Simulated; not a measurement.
# Neighbours in LiF, shell by shell

LiF (space group Pm3̄m, No. 221), with a = 2.466 Å. This is the relaxed structure, by LDA.

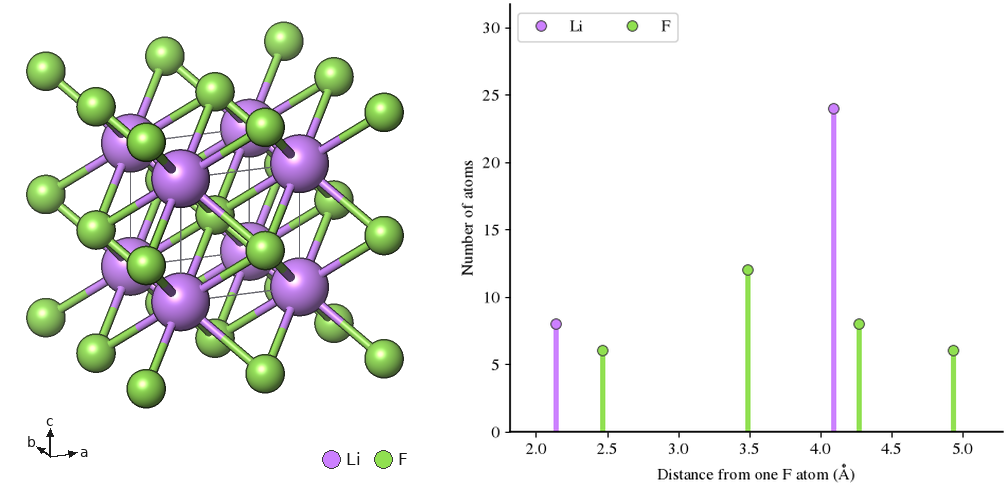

Counting outward from one F, the atoms come in shells: 8 Li at 2.14 Å, 6 F at 2.47 Å, 12 F at 3.49 Å and 24 Li at 4.09 Å. A pair distribution function has its peaks at these distances, each broadened by the atoms' motion. The nearest other F atoms lie 2.47 Å away, 1.15 times as far as the first shell.

| distance (Å) | element | atoms |
| --- | --- | --- |
| 2.136 | Li | 8 |
| 2.466 | F | 6 |
| 3.487 | F | 12 |
| 4.089 | Li | 24 |
| 4.271 | F | 8 |
| 4.932 | F | 6 |

This is not the usual form of LiF, which has the space group Fm3̄m.

Cost of the run (cell relaxation, LDA, LiF, 2 atoms, k-mesh 8×8×8, cutoff 420 eV): 1.1 s of wall time on 4 threads of Arm Neoverse N1, shared host.
